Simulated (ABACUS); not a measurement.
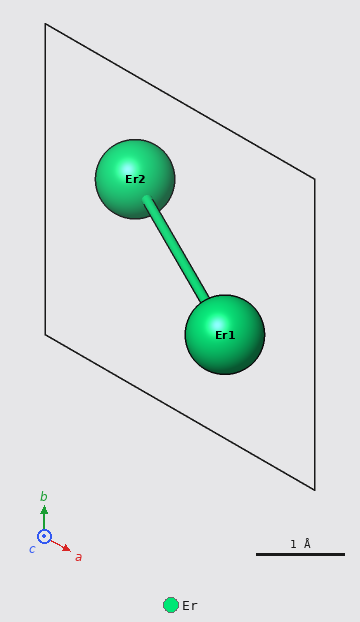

The structure (ball-and-stick view of the cell of the calculation, along the c axis; atoms are numbered from 1 in the order of the input). Near neighbours in the crystal (not all of them lie inside the picture): Er has 12 Er at 3.47 to 3.56 Å.

## Band-structure run of Er (part 1 of 2)

System: Er (P6₃/mmc, 2 atoms in the cell).
Method: Kohn-Sham DFT of a periodic cell, PBE, PseudoDojo NC SR 0.4.1 PBE standard, lanthanides 3+ (f in core), no spin polarisation (ABACUS 3.10.1).

The structure derives from an entry of the Crystallography Open Database.

Input:
```python
"""ABACUS run from a structure file: ASE reads it, the script writes STRU, KPT and INPUT."""
import re
import subprocess
from ase.io import read
from ase.units import Bohr

atoms = read("Er.xyz")
atoms = atoms[(-atoms.numbers).argsort(kind="stable")]  # ABACUS lists atoms element by element
pseudo = {'Er': 'Er.upf'}
orbital = {'Er': 'Er_confined-atom_8au_3s2p2d1f.orb'}
magmoms = None
kmesh = [8, 8, 5]
params = {
    'suffix': 'Er',
    'calculation': 'scf',
    'basis_type': 'lcao',
    'pseudo_dir': './',
    'orbital_dir': './',
    'symmetry': 1,
    'dft_functional': 'pbe',
    'ecutwfc': 100,
    'pseudo_rcut': 10,
    'nspin': 1,
    'nbands': 21,
    'ks_solver': 'genelpa',
    'smearing_method': 'fd',
    'smearing_sigma': 0.00367493,
    'scf_thr': 1e-07,
    'scf_nmax': 100,
    'mixing_type': 'broyden',
    'mixing_beta': 0.7,
    'cal_force': 1,
    'cal_stress': 1,
    'out_mul': 1,
    'out_chg': 1,
}

symbols = atoms.get_chemical_symbols()
elements = list(dict.fromkeys(symbols))
lines = ["ATOMIC_SPECIES"] + [f"{e} {atoms.get_masses()[symbols.index(e)]:.4f} {pseudo[e]}" for e in elements]
if orbital:
    lines += ["", "NUMERICAL_ORBITAL"] + [orbital[e] for e in elements]
lines += ["", "LATTICE_CONSTANT", f"{1 / Bohr:.10f}", "", "LATTICE_VECTORS"]
lines += [" ".join(f"{x:.10f}" for x in v) for v in atoms.cell]
lines += ["", "ATOMIC_POSITIONS", "Direct"]
for e in elements:
    lines += ["", e, "0.0", str(symbols.count(e))]
    for i, p in enumerate(atoms.get_scaled_positions(wrap=False)):
        if symbols[i] == e:
            mag = "" if magmoms is None else " mag " + " ".join(str(x) for x in (magmoms[i] if isinstance(magmoms[i], list) else [magmoms[i]]))
            lines.append(" ".join(f"{x:.10f}" for x in p) + " 1 1 1" + mag)
open("STRU", "w").write("\n".join(lines) + "\n")
open("KPT", "w").write("K_POINTS\n0\nGamma\n%d %d %d 0 0 0\n" % tuple(kmesh))
open("INPUT", "w").write("INPUT_PARAMETERS\n" + "".join(f"{k:<20s}{v}\n" for k, v in params.items()))

done = subprocess.run(['mpirun', '-np', '4', 'abacus'])
if done.returncode:
    raise SystemExit(done.returncode)
log = open("OUT.Er/running_scf.log").read()
print("final energy (eV):", re.findall(r"FINAL_ETOT_IS (\S+)", log))
```

File Er.xyz:
```
2
Lattice="3.5588000000 0.0000000000 0.0000000000 -1.7794000000 3.0820112070 0.0000000000 0.0000000000 0.0000000000 5.5874000000" Properties=species:S:1:pos:R:3 pbc="T T T"
Er     1.7794000002      1.0273370689      4.1905500000
Er    -0.0000000002      2.0546741381      1.3968500000
```

File INPUT:
```
INPUT_PARAMETERS
suffix              Er
calculation         scf
basis_type          lcao
pseudo_dir          ./
orbital_dir         ./
symmetry            1
dft_functional      pbe
ecutwfc             100
pseudo_rcut         10
nspin               1
nbands              21
ks_solver           genelpa
smearing_method     fd
smearing_sigma      0.00367493
scf_thr             1e-07
scf_nmax            100
mixing_type         broyden
mixing_beta         0.7
cal_force           1
cal_stress          1
out_mul             1
out_chg             1
```

File STRU:
```
ATOMIC_SPECIES
Er 167.2590 Er.upf

NUMERICAL_ORBITAL
Er_confined-atom_8au_3s2p2d1f.orb

LATTICE_CONSTANT
1.8897261258

LATTICE_VECTORS
3.5588000000 0.0000000000 0.0000000000
-1.7794000000 3.0820112070 0.0000000000
0.0000000000 0.0000000000 5.5874000000

ATOMIC_POSITIONS
Direct

Er
0.0
2
0.6666666667 0.3333333333 0.7500000000 1 1 1
0.3333333333 0.6666666667 0.2500000000 1 1 1
```

File KPT:
```
K_POINTS
0
Gamma
8 8 5 0 0 0
```

Hardware: 4 threads of AMD EPYC (Zen 5), 16 GiB of memory available, shared host.

Run as:
```bash
OMP_NUM_THREADS=1 python run_abacus.py > log
```

Output:
```
ABACUS v3.10.1

               Atomic-orbital Based Ab-initio Computation at UStc

 ------------------------------------------------------------------------------------

 READING GENERAL INFORMATION
                           global_out_dir = OUT.Er/
                           global_in_card = INPUT
                               pseudo_dir = ./
                              orbital_dir = ./
                                    DSIZE = 4
                                    GSIZE = 1

 READING UNITCELL INFORMATION
                                    ntype = 1
                  lattice constant (Bohr) = 1.88973
              lattice constant (Angstrom) = 1

 READING ATOM TYPE 1
                               atom label = Er
                      L=0, number of zeta = 3
                      L=1, number of zeta = 2
                      L=2, number of zeta = 2
                      L=3, number of zeta = 1
             number of atom for this type = 2

                        TOTAL ATOM NUMBER = 2
DIRECT COORDINATES
    atom                   x                   y                   z     mag                  vx                  vy                  vz
taud_Er1            0.6666666667        0.3333333333        0.7500000000  0.0000        0.0000000000        0.0000000000        0.0000000000
taud_Er2            0.3333333333        0.6666666667        0.2500000000  0.0000        0.0000000000        0.0000000000        0.0000000000

                          Volume (Bohr^3) = 413.565
                             Volume (A^3) = 61.284

 Lattice vectors: (Cartesian coordinate: in unit of a_0)
              +3.5588                  +0                  +0
              -1.7794            +3.08201                  +0
                   +0                  +0             +5.5874
 Reciprocal vectors: (Cartesian coordinate: in unit of 2 pi/a_0)
            +0.280994           +0.162232                  -0
                   -0           +0.324463                  -0
                   +0                  -0           +0.178974
 The esolver type has been set to : ksdft_lcao

                PAO radial cut off (Bohr) = 10

 Read in pseudopotential file is Er.upf
                     pseudopotential type = NC
          exchange-correlation functional = PBE
                 nonlocal core correction = 1
                        valence electrons = 11
                                     lmax = 3
                           number of zeta = 4
                     number of projectors = 7
                           L of projector = 0
                           L of projector = 0
                           L of projector = 1
                           L of projector = 1
                           L of projector = 2
                           L of projector = 2
                           L of projector = 3
     initial pseudo atomic orbital number = 20

 SETUP THE ELECTRONS NUMBER
            electron number of element Er = 11
      total electron number of element Er = 22
            AUTOSET number of electrons:  = 22
                           occupied bands = 11
                                   NLOCAL = 52
                                   NBANDS = 21
                                   NBANDS = 21
                                   NLOCAL = 52

 SETUP THE PLANE WAVE BASIS
 energy cutoff for charge/potential (unit:Ry) = 400
            fft grid for charge/potential = [ 45, 45, 72 ]
                        fft grid division = [ 5, 5, 3 ]
        big fft grid for charge/potential = [ 9, 9, 24 ]
                                     nbxx = 486
                                     nrxx = 36450

 SETUP PLANE WAVES FOR CHARGE/POTENTIAL
                    number of plane waves = 55855
                         number of sticks = 1261

 PARALLEL PW FOR CHARGE/POTENTIAL
     PROC   COLUMNS(POT)             PW
        1            314          13964
        2            316          13964
        3            316          13964
        4            315          13963
 --------------- sum -------------------
        4           1261          55855
                            number of |g| = 2398
                                  max |g| = 36.1737
                                  min |g| = 0.105277

----------- Double Check Mixing Parameters Begin ------------
mixing_type: broyden
mixing_beta: 0.7
mixing_gg0: 1
mixing_gg0_min: 0.1
mixing_ndim: 8
----------- Double Check Mixing Parameters End ------------

 LATTICE VECTORS: (CARTESIAN COORDINATE: IN UNIT OF A0)
              +3.5588                  +0                  +0
              -1.7794            +3.08201                  +0
                   +0                  +0             +5.5874
                       right hand lattice = 1
                                   NORM_A = 3.5588
                                   NORM_B = 3.5588
                                   NORM_C = 5.5874
                           ALPHA (DEGREE) = 90
                           BETA  (DEGREE) = 90
                           GAMMA (DEGREE) = 120

 The lattice vectors have been changed (STRU_SIMPLE.cif)

(for optimal symmetric configuration:)
                             BRAVAIS TYPE = 4
                     BRAVAIS LATTICE NAME = 04. Hexagonal cell
                                    ibrav = 4
                                    IBRAV = 4
                                  BRAVAIS = HEXAGONAL CELL
                       LATTICE CONSTANT A = 3.5588
                                C/A RATIO = 1.57002
Original cell was already a primitive cell.
                        ROTATION MATRICES = 24
              PURE POINT GROUP OPERATIONS = 12
                   SPACE GROUP OPERATIONS = 24
                                       C2 = 3
                                       C3 = 2
                                       C4 = 0
                                       C6 = 0
                                       S1 = 3
                                       S3 = 0
                                       S4 = 0
                                       S6 = 2
                              POINT GROUP = D_3d
                                       C2 = 7
                                       C3 = 2
                                       C4 = 0
                                       C6 = 2
                                       S1 = 7
                                       S3 = 2
                                       S4 = 0
                                       S6 = 2
               POINT GROUP IN SPACE GROUP = D_6h

 SETUP K-POINTS
                                    nspin = 1
                   Input type of k points = Monkhorst-Pack(Gamma)
                                   nkstot = 320
                       right hand lattice = 1
(for reciprocal lattice: )
                             BRAVAIS TYPE = 4
                     BRAVAIS LATTICE NAME = 04. Hexagonal cell
                                    ibrav = 4
                       right hand lattice = 1
(for k-lattice: )
                             BRAVAIS TYPE = 4
                     BRAVAIS LATTICE NAME = 04. Hexagonal cell
                                    ibrav = 4
                       right hand lattice = 1
                        ROTATION MATRICES = 24
                               nkstot_ibz = 30
K-POINTS REDUCTION ACCORDING TO SYMMETRY
     IBZ    DIRECT_X    DIRECT_Y    DIRECT_Z  WEIGHT  ibz2bz
       1  0.00000000  0.00000000  0.00000000  0.0031       0
       2 -0.12500000  0.12500000  0.00000000  0.0187       1
       3 -0.25000000  0.25000000  0.00000000  0.0187       2
       4 -0.37500000  0.37500000  0.00000000  0.0187       3
       5  0.50000000  0.50000000  0.00000000  0.0094       4
       6 -0.12500000  0.25000000  0.00000000  0.0187       9
       7 -0.25000000  0.37500000  0.00000000  0.0375      10
       8  0.50000000  0.37500000  0.00000000  0.0375      11
       9  0.50000000  0.25000000  0.00000000  0.0187      18
      10  0.37500000  0.37500000  0.00000000  0.0187      19
      11  0.00000000  0.00000000  0.20000000  0.0063      64
      12 -0.12500000  0.12500000  0.20000000  0.0375      65
      13 -0.25000000  0.25000000  0.20000000  0.0375      66
      14 -0.37500000  0.37500000  0.20000000  0.0375      67
      15  0.50000000  0.50000000  0.20000000  0.0187      68
      16 -0.12500000  0.25000000  0.20000000  0.0375      73
      17 -0.25000000  0.37500000  0.20000000  0.0750      74
      18  0.50000000  0.37500000  0.20000000  0.0750      75
      19  0.50000000  0.25000000  0.20000000  0.0375      82
      20  0.37500000  0.37500000  0.20000000  0.0375      83
      21  0.00000000  0.00000000  0.40000000  0.0063     128
      22 -0.12500000  0.12500000  0.40000000  0.0375     129
      23 -0.25000000  0.25000000  0.40000000  0.0375     130
      24 -0.37500000  0.37500000  0.40000000  0.0375     131
      25  0.50000000  0.50000000  0.40000000  0.0187     132
      26 -0.12500000  0.25000000  0.40000000  0.0375     137
      27 -0.25000000  0.37500000  0.40000000  0.0750     138
      28  0.50000000  0.37500000  0.40000000  0.0750     139
      29  0.50000000  0.25000000  0.40000000  0.0375     146
      30  0.37500000  0.37500000  0.40000000  0.0375     147

                               nkstot now = 30
[... K-POINTS DIRECT COORDINATES: 30 rows ...]

           k-point number in this process = 30
       minimum distributed K point number = 30
[... stars of the k points ...]

[... K-POINTS CARTESIAN COORDINATES: 30 rows ...]

[... K-POINTS DIRECT COORDINATES: 30 rows ...]

 SETUP PLANE WAVES FOR WAVE FUNCTIONS
     energy cutoff for wavefunc (unit:Ry) = 100
              fft grid for wave functions = [ 45, 45, 72 ]
                    number of plane waves = 9151
                         number of sticks = 379

 PARALLEL PW FOR WAVE FUNCTIONS
     PROC   COLUMNS(POT)             PW
        1             94           2288
        2             94           2288
        3             94           2288
        4             97           2287
 --------------- sum -------------------
        4            379           9151

 SET NONLOCAL PSEUDOPOTENTIAL PROJECTORS
 max number of nonlocal projetors among all species is 7

 -------------------------------------------
 SELF-CONSISTENT
 -------------------------------------------

 SETUP SEARCHING RADIUS FOR PROGRAM TO SEARCH ADJACENT ATOMS
                  longest orb rcut (Bohr) = 8
   longest nonlocal projector rcut (Bohr) = 2.54
                     search radius (Bohr) = 21.1
              searching radius is (Bohr)) = 21.1
         searching radius unit is (Bohr)) = 1.89
                         PeriodicBoundary = 1
                        Radius(unit:lat0) = 11.2
                                   glayer = [ 5, 5, 3 ]
                             glayer_minus = [ 4, 4, 2 ]

Find the coordinate range of the input atom(unit:lat0).
                                  min_tau = [ -21.4, -11.3, -9.78 ]
                                  max_tau = [ 23.1, 14.4, 15.4 ]
                                BoxNumber = [ 9, 9, 5 ]

 SETUP EXTENDED REAL SPACE GRID FOR GRID INTEGRATION
                          real space grid = [ 45, 45, 72 ]
                 big cell numbers in grid = [ 9, 9, 24 ]
             meshcell numbers in big cell = [ 5, 5, 3 ]
                        extended fft grid = [ 13, 13, 19 ]
                dimension of extened grid = [ 36, 36, 63 ]
                            UnitCellTotal = 75
              Atom number in sub-FFT-grid = 2
    Local orbitals number in sub-FFT-grid = 52
                                ParaV.nnr = 31434
                                 init_chg = atomic

 LCAO ALGORITHM --------------- ION=   1  ELEC=   1--------------------------------

 Density error is 0.0291658087865
----------------------------------------------------------
     Energy           Rydberg                 eV
----------------------------------------------------------
 E_KohnSham     -180.5758875977      -2456.8609927366
 E_Harris       -181.2333282698      -2465.8059319744
 E_Fermi        0.7532217940         10.2481082568
----------------------------------------------------------

 LCAO ALGORITHM --------------- ION=   1  ELEC=   2--------------------------------

 Density error is 0.00975285213458
----------------------------------------------------------
     Energy           Rydberg                 eV
----------------------------------------------------------
 E_KohnSham     -180.5766153102      -2456.8708937733
 E_Harris       -180.7050128713      -2458.6178322133
 E_Fermi        0.7478089905         10.1744632865
----------------------------------------------------------

 LCAO ALGORITHM --------------- ION=   1  ELEC=   3--------------------------------

 Density error is 0.00141486843113
----------------------------------------------------------
     Energy           Rydberg                 eV
----------------------------------------------------------
 E_KohnSham     -180.5766560798      -2456.8714484710
 E_Harris       -180.5711269396      -2456.7962206593
 E_Fermi        0.7465205886         10.1569336798
----------------------------------------------------------
```

The PBE band structure behind this (2 atoms in its input) needed 3.9 s of wall time on 4 MPI ranks of AMD EPYC 9R45 (Zen 5). The machine was shared, so the time is rough.
